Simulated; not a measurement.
# Charge state +1 of Sb_Zn in ZnO (P6_3mc), part 2 of 2

How does the lattice of ZnO (P6_3mc) respond to Sb_Zn at charge +1, and which states lie at the filling edge? The model is a cell of 72 host atoms with 1 Zn taken out and 1 Sb put in.

Plane-wave PAW DFT, r2SCAN; relaxation and single points of a defect supercell at fixed charge in a uniform background.

So far: The starting structure; Relaxing the atoms, r2SCAN.

### Step 3. Single point on the relaxed structure

Level of this step: plane-wave PAW DFT, r2SCAN; single point of a charged defect supercell on the structure relaxed with r2SCAN; PAW set soft_1.

Defect states can disperse in a cell of this size, so the energy is taken again at a 2×2×2 shifted mesh, on the relaxed structure. This run also reports how far each state near the gap is spread.

The sampling is now a 2×2×2 shifted mesh.

File qp1.point/input.yaml:

```yaml
crystal:
  checkpoint: "../qp1.relax.run"
  host: checkpoint
total_charge: 1
basis:
  ecutwfc: 500
  xc_grid: 2
hamiltonian:
  xc: r2scan
  pseudopotentials: { kind: paw, paw: { folder: soft_1 } }
kpoints:
  mp_grid: { grid: [2, 2, 2], shift: [0.5, 0.5, 0.5] }
scf:
  occupations: { method: fermi_dirac, width: 0.01 }
  max_iter: 100
output:
  forces: true
  eigenvalues: true
  charged_corrections:
    epsilon: [5.3, 5.3, 5.34]
    static_epsilon: [10.07, 10.07, 10.93]
    defect_position: [0.444444, 0.555556, 0.500209]
  eigenstates: { localisation: true }
  populations: true
  band_densities: [{ bands: [v1, v1] }, { bands: [c1, c1] }]
  write_density: true
  write_potential: true
  volumetric_format: npy
checkpoint:
  read: "../qp1.relax.run"
  write: "../qp1.point.run"
  compress: false
  write_wavefunctions: false
  write_every: 100000
```

Launch:

```sh
$ dft run input.yaml --threads 4 --pin off --max-ram 15073MiB --backend cpu --events-out ev --progress --plain --runs-dir out
```

Numbers of over 12 decimals in the logs are rounded to 6 here.

Log:

```text
[...]
crystal.checkpoint: the structure is that of <dir>, a `relax` run, at its step 10: its result, under r2scan at a charge of 1 e; 72 atoms read, 0 with a starting moment; crystal.structure_sha256 for this input is
[...]
Crystal: 72 atoms, lattice volume = 850.248 Å³
Basis set: ecut = 500 eV, 21561 PW (Γ), exchange–correlation on 144×144×160 points (8 copies of the dense FFT grid, shifted against one another)
Bands: 397, of which v1, the nominal top of the filled ones, is band 325 counted from 1 (324 counted from 0)
Symmetry: 1 space group operations
[...]
k-points: 4 of 8 (time reversal used)
[...]
SCF iter   8: F=-143397.233823 eV  HF=-143397.233823 eV  |F-HF|=2.21e-9  |Δ(HF+E_count)|=   2.41e-8  Δρ=1.73e-6  dr2=2.65e-8  dr2_τ=1.61e-9  ethr=1.54e-11  ⟨swp⟩=12.0  Hψ=11788  notcnv=0
SCF 1 converged in 8 iterations: F = -143397.233823 eV  dr2 = 2.65e-8
[...]
SCF converged after 8 iterations
Free energy (F): -143397.233823 eV
[...]
Internal energy: -143397.233823 eV  (E = F + TS)
E sigma→0 (E₀):  -143397.233823 eV
Fermi energy:    8.630926 eV
[...]
--- Forces (eV/Å), atoms counted from 1 ---
  atom   1  Zn    -0.00973726    -0.00204505    -0.00601336
  atom   2  Zn     0.00801090    -0.00862891     0.00557231
  [... 3 atoms left out ...]
  atom   6  Zn    -0.01336760    -0.04552680     0.01138854
  [... 4 atoms left out ...]
  atom  11  O      0.08822135     0.01629556     0.04827306
  [... 23 atoms left out ...]
  atom  35  O     -0.10414265     0.02725295     0.06092511
  atom  36  O      0.00039522    -0.00445139     0.00052662
  [... 1 atom left out ...]
  atom  38  Sb     0.00767472     0.06885346    -0.04006969
  [... 1 atom left out ...]
  atom  40  O      0.01477339    -0.02906708    -0.12422740
  atom  41  Zn    -0.00637577     0.01245316    -0.01673541
  [... 1 atom left out ...]
  atom  43  O      0.01909959    -0.09187127     0.04845553
  [... 2 atoms left out ...]
  atom  46  Zn    -0.00948948     0.01071941     0.00814011
  [... 23 atoms left out ...]
  atom  70  Zn     0.01896228     0.01229417     0.00657940
  [... 2 atoms left out ...]
  max |Σ_I F_I| component: 8.85e-3 eV/Å
[...]
F Makov-Payne    = n/a  (the rows are of the electrons' constant alone; dft place-levels tells what screens the charge)
[...]
--- Band table (eV) ---
[...]
[... further k-points left out ...]
--- Löwdin populations: 72 sites ---
  site symbol       q [e]
     0     Zn     10.5127
     1     Zn     10.5143
  [... 3 atoms left out ...]
     5     Zn     10.5231
  [... 4 atoms left out ...]
    10      O      7.1242
  [... 23 atoms left out ...]
    34      O      7.1303
    35      O      7.3126
  [... 1 atom left out ...]
    37     Sb     13.5965
  [... 1 atom left out ...]
    39      O      7.1610
    40     Zn     10.5191
  [... 1 atom left out ...]
    42      O      7.0888
  [... 2 atoms left out ...]
    45     Zn     10.5201
  [... 23 atoms left out ...]
    69     Zn     10.5208
  [... 2 atoms left out ...]
  spilling = 0.009003 (of n_electrons = 650.000000)
--- Band densities, each state counted as filled ---
  window                                       electrons  max residual (eV)  cut levels
  bands: [v1, v1]                               2.000000             2.2e-9           0
  bands: [c1, c1]                               2.000000             1.6e-4           0
```

Run time: 3 min. Hardware: 4 threads of Arm Neoverse V2, shared host; peak memory 7.5 GiB.

Under r2SCAN at a 2×2×2 shifted mesh the largest force component on this structure is 0.12 eV/Å, so it isn't at rest in these settings.

From eigenstates.tsv, first k-point; energies on the run's zero. The participation number counts the atoms that a state is spread over, of 72; bands count from 0.

```tsv
spin	band	energy (eV)	occupation	participation	largest share on	share
both	319	6.759	2.00	48.7	O31	0.04
both	320	6.774	2.00	50.3	O23	0.04
both	321	6.787	2.00	51.6	O39	0.04
both	322	6.901	2.00	55.8	O56	0.03
both	323	7.001	2.00	49.4	O55	0.04
both	324	7.816	2.00	8.1	Sb38	0.20
both	325	9.854	0.00	64.9	Sb38	0.04
both	326	10.523	0.00	47.7	Sb38	0.07
both	327	10.611	0.00	45.9	Sb38	0.08
both	328	11.128	0.00	55.4	Zn66	0.04
both	329	11.263	0.00	23.4	Sb38	0.16
```

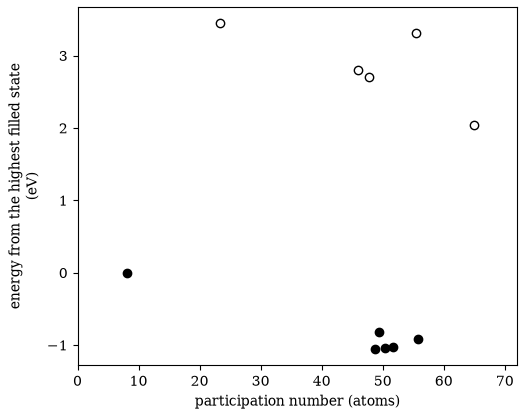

States next to the filling edge at the first k-point: energy against spread. Filled marks are occupied, open marks empty.

Under r2SCAN at the first k-point of a 2×2×2 shifted mesh, the highest filled state is spread over 8 of 72 atoms, and the lowest empty one, 2.04 eV above it, is spread over 65 of 72 atoms.

Valence electrons by atom (Löwdin), nearest atoms first, with the excess over far atoms of the same element, which can also hold differences between inequivalent host sites (the log counts sites from 0):

```tsv
atom	distance from the centre (Å)	electrons	excess
Sb38	0.25	13.596	-
O43	1.80	7.089	-0.224
O11	2.13	7.124	-0.189
O35	2.16	7.130	-0.183
O40	2.31	7.161	-0.152
Zn70	3.23	10.521	0.006
O36	3.23	7.313	0.000
Zn46	3.24	10.520	0.005
```

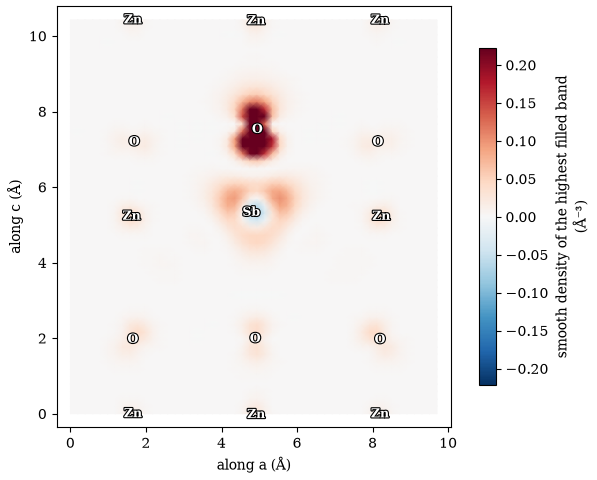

Smooth density of the highest filled band in the ac plane at fractional y = 0.556, through the centre, with atoms of Zn and O and Sb within 0.45 Å of it.

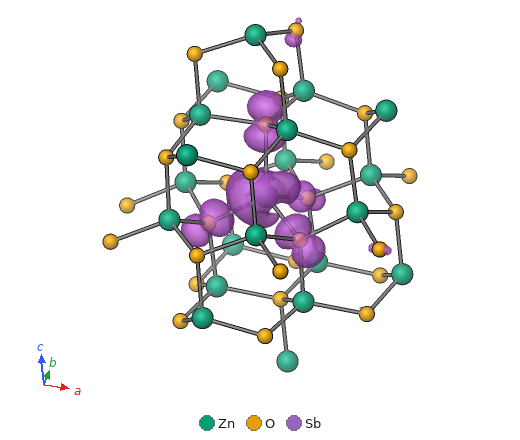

Surfaces of smooth density of the highest filled band = ±0.048 Å⁻³, which hold about 50 % of the integral of its size. The two colours are the two signs. Atoms within 5.5 Å of the centre are drawn.

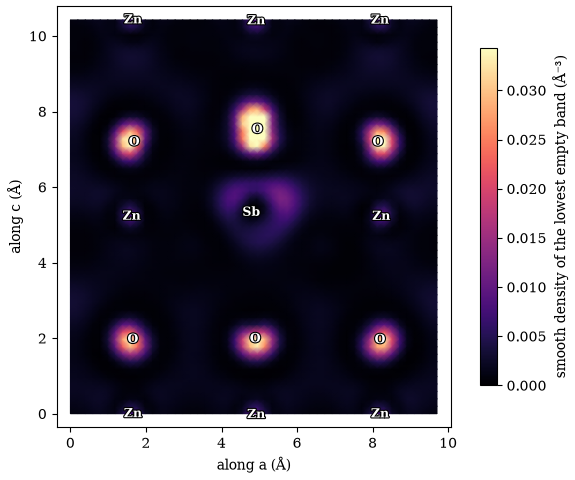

Smooth density of the lowest empty band in the ac plane at fractional y = 0.556, through the centre, with atoms of Zn and O and Sb within 0.45 Å of it.

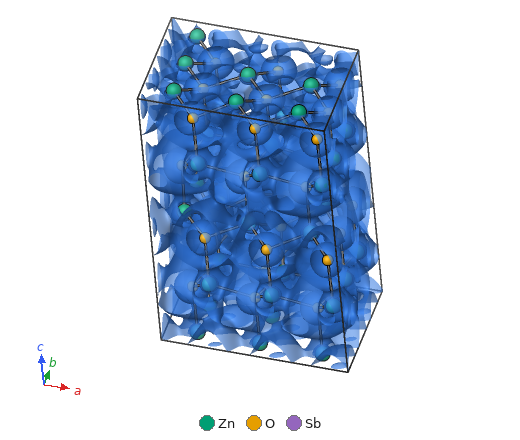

Surface of smooth density of the lowest empty band = 0.002 Å⁻³, which holds about 70 % of the integral of its size.

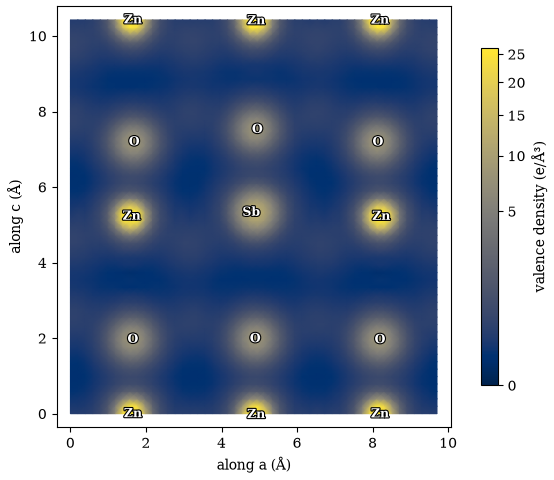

Valence density in the ac plane at fractional y = 0.556, through the centre, with atoms of Zn and O and Sb within 0.45 Å of it. It is the smooth field of the valence electrons, not physical close to the nuclei. The colour scale is stretched toward low values.

### Step 4. What came out

```yaml
charge: +1
total_moment: none, the run has no spin polarisation
energy_gained_in_the_first_finished_relaxation_of_this_state_as_set_up: 2.08 eV, from the randomly displaced start
largest_displacement_from_the_ideal_sites: 0.34 Å
neighbours_of_sb38: O 2.04, O 2.10, O 2.11, O 2.21, Zn 3.11, Zn 3.12, Zn 3.15, Zn 3.17 Å
move_of_sb38_off_its_site: 0.25 Å
highest_filled_state_at_the_first_k_point: spread over 8 of 72 atoms
lowest_empty_state_at_the_first_k_point: 2.04 eV above it, spread over 65 of 72 atoms
```

What this shows: At charge +1 the cell relaxes by 2.08 eV from its start (a figure that depends in part on that start) in its first finished relaxation; after the last one (r2SCAN) atoms stand up to 0.34 Å from the ideal sites; at the first k-point the highest filled state is spread over 8 of 72 atoms and the lowest empty one lies 2.04 eV above it. The energy fell by 2.081 eV from the randomly displaced start; against the sites as typed, O40 ends farthest off, by 0.34 Å, once the mean shift is taken out. Limits: r2SCAN makes the gap too small and tends to spread out bound carriers; spin–orbit coupling, which can matter with heavy atoms, is left out; force components of up to 0.12 eV/Å remain in a run at the final settings.

[Logs are printed without paths, hosts, clocks, repeated set-up lines and the standing remarks that a program may print on its own settings, such as how far it seeks lower states.]

[Hosts, paths, dates, database ids (printed as entryN), source tags and the programs' standing remarks are cut or masked in the printed files.]

[A defect's name tells the site on which it was built; relaxed atoms can leave that site.]

[For some hosts the program warned that the k-mesh of the response run may be too coarse for force constants and the static dielectric constant; such warnings are not shown here.]
